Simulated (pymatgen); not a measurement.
# X-ray and neutron powder patterns of AgI

AgI, cubic, space group Fm3̄m (No. 225), with a = 6.067 Å. Both patterns were computed from this one structure by kinematic theory, for X-rays of 0.1173 Å and neutrons of 1.594 Å (nuclear scattering alone). The axis Q = 4π sin θ/λ doesn’t depend on the wavelength, so lines of the same planes stand at the same place.

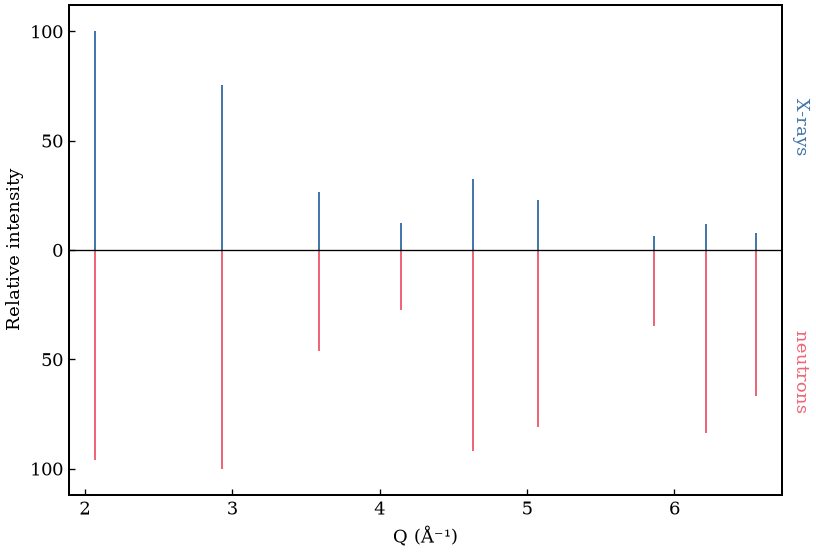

In the range that both cover, (200) (d = 3.034 Å) is the strongest line with X-rays and (220) (d = 2.145 Å) with neutrons. (442) goes from 12 % with X-rays to 84 % with neutrons. X-rays scatter from electrons, so I with 53 of them outweighs Ag with 47, and the atoms' scattering falls off towards high Q. Neutrons scatter from nuclei, without such a fall-off, and with scattering lengths that have nothing to do with the number of electrons: 5.3 fm for I and 5.9 fm for Ag. The X-ray pattern was computed with B factors of 1.3 to 1.4 Å², the neutron pattern with the atoms at rest. Both patterns are scaled to their strongest line in the range shown; lines under about 0.5 % are missing.

Wall times of the underlying runs (pymatgen, AgI), all on 1 thread of Arm Neoverse N1, shared host:

| run | wall time |
| --- | --- |
| X-ray powder pattern | 2.8 s |
| neutron powder pattern | 2.8 s |
